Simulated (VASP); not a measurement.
# Bands of GaS along high-symmetry lines, by element

GaS (space group P6₃/mmc, No. 194), with a = 3.532 Å and c = 14.994 Å. A TB-mBJ calculation by VASP (6 × 6 × 2 k-points). The size of the dots shows how much of each state lies on each element, as shares of the weight projected on atoms.

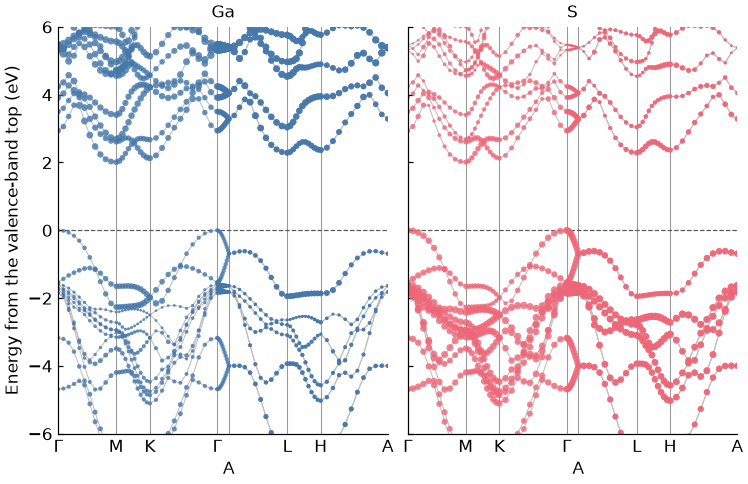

At the valence-band top, at Γ, 74 % of the weight lies on S and 26 % on Ga. At the conduction-band bottom, at M, 56 % of the weight lies on Ga and 44 % on S. On the lines shown, the highest filled state is at Γ, the lowest empty one at M. The gap between them is 2.01 eV and indirect; the smallest vertical gap is 2.94 eV, at Γ.

Run time: 2.1 min on 4 MPI ranks of Intel Xeon 6975P-C (Granite Rapids), shared host (VASP, SCF and bands, TB-mBJ, GaS, 8 atoms, k-mesh 6×6×2, cutoff 400 eV).
